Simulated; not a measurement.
**Run report: MoO$_{2}$ (charge +1), single-point calculation**

MoO$_{2}$, charge +1, multiplicity 2, computed with UKS PBE0-D4/def2-TZVP.

The geometry comes from this level: r2SCAN-D4/def2-TZVP.

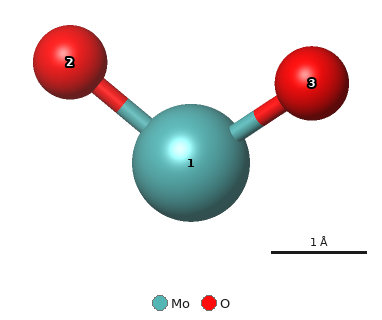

The input geometry (ball-and-stick view, seen at an oblique angle; atoms are numbered from 1 in the order of the input). Sticks mark near contacts.

Input:
```yaml
crystal:
  periodic: [false, false, false]
  atoms:
    - {symbol: Mo, position_ang: [0.260440, -0.512013, 0.348510]}
    - {symbol: O, position_ang: [-1.338675, -0.209060, 0.045554]}
    - {symbol: O, position_ang: [1.078235, 0.721083, -0.394065]}
basis:
  gaussian: {orbitals: def2-TZVP, initial_orbitals: start.molden}
total_charge: 1
magnetization: {spin_polarized: true, initial_magnetization: 1}
hamiltonian: {xc: pbe0, dispersion: d4}
scf: {omitted_lower_state_checks: [starts]}
output: {orbitals: {seedname: orbitals}}
```

Run on 4 threads of Arm Neoverse V1, 23 GiB of memory available, shared host.

Run as:
```bash
dft run in.yaml --threads 4 --pin off --events-out ev --progress --plain --max-ram 3916MiB
```

The program's output:
```
Functional definition: PBE0
  name "PBE0"
  cite "Adamo & Barone, J. Chem. Phys. 110, 6158 (1999) doi:10.1063/1.478522"
  cite "Perdew, Burke & Ernzerhof, Phys. Rev. Lett. 77, 3865 (1996) doi:10.1103/PhysRevLett.77.3865"
  parent pbe
  parameter a = 0.25
  parameter kappa = 0.804
  parameter beta = 0.06672455060314922
  exchange = (1 - a)*pbe_x(kappa = kappa, mu = beta*pi^2/3) + a*exact_x
  correlation = pbe_c(beta = beta)
these checks for a lower state are left out or cut short: starts
680 factors; their error is unknown
mean field evaluation 1: about -5938.4231 eV, gradient 3.3e0 eV
mean field evaluation 2: about -5938.4709 eV, gradient 7.2e-2 eV
mean field evaluation 4: about -5938.5596 eV, gradient 8.8e-4 eV
mean field evaluation 8: about -5938.5596 eV, gradient 2.1e-5 eV
mean field -5938.55962092 eV, -218.2380407685 hartree, gradient 2.1e-5 eV, S^2 0.766493; 0 other end points of the search recorded, 0 dependent functions left out
reference -5938.55964538 eV, -218.2380416675 hartree; 15, 14 occupied and 87, 88 virtual orbitals, 680 factors
Total energy: -5938.59967349 eV, -218.2395126735 hartree
Checks for a lower state left out: starts
```

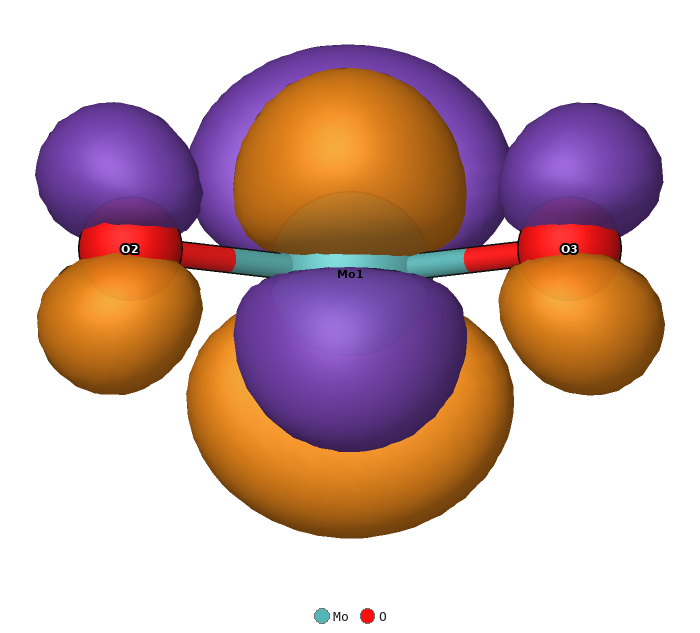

The LUMO (β) at ±0.15 Å⁻³ᐟ² (orange and purple are the two phases), seen from the side. It lies mainly on Mo1 (80 %), O2 (10 %) and O3 (10 %); it changes sign across the molecular plane (π type); π-antibonding (a node) across Mo1–O2 and Mo1–O3. Its energy is −10.33 eV.

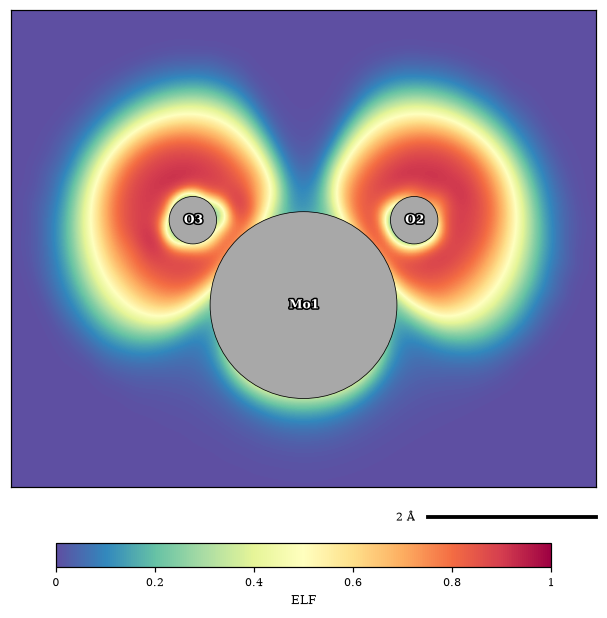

Electron localisation function on the molecular plane. Grey discs, where drawn, cover atomic cores. Atoms in the plane: Mo and O. Mo–O (1.66 Å): the ELF peaks at about 0.80 in the valence shell of O, 0.5 Å from its nucleus, and drops to about 0.45 between the two atoms.

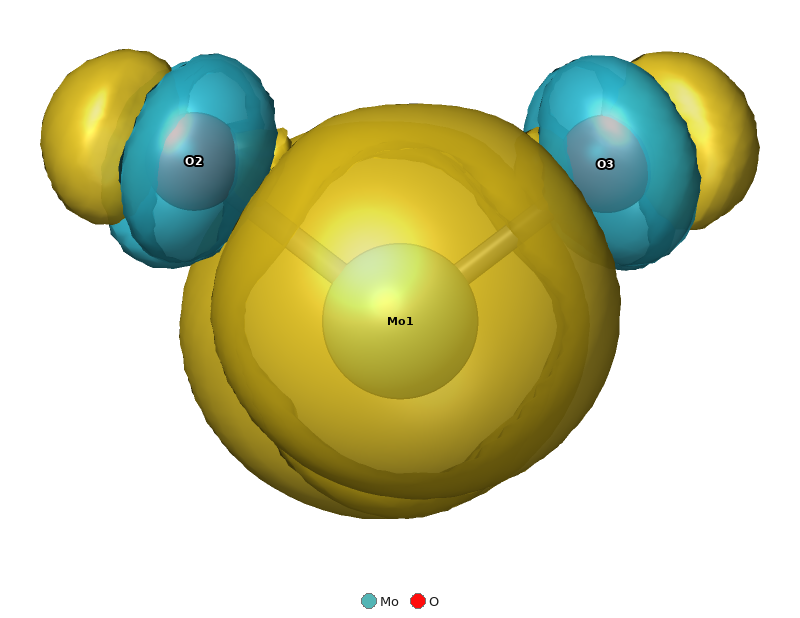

Isosurfaces of the spin density at +0.01 (yellow) and −0.01 e/Å³ (cyan), seen face on. The unpaired spin (1 electron) lies mostly on Mo1 (about 1.0), in electrons by Hirshfeld's partition.

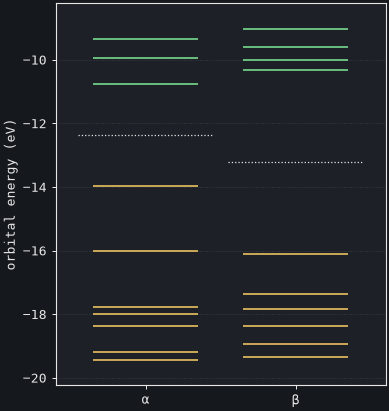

Orbital energies near the frontier for α and β spins; the dotted line parts filled from empty levels, and levels within 0.02 eV of each other stand side by side. α: highest filled −13.97 eV, lowest empty −10.77 eV, 3.20 eV apart; β: highest filled −16.12 eV, lowest empty −10.33 eV, 5.79 eV apart.

Key numbers:

| quantity | value |
| --- | --- |
| outcome | converged |
| total energy | −5938.5997 eV |
| mean-field energy | −5938.5596 eV |
| dispersion energy | −0.0400 eV |
| ⟨S²⟩ | 0.766 |
| SCF solution under orbital rotations | stable |
| HOMO (either spin) | −13.97 eV |
| LUMO (either spin) | −10.77 eV |
| wall time | 1.8 s (CPU time 6.4 s) |
| peak memory | 0.24 GiB |
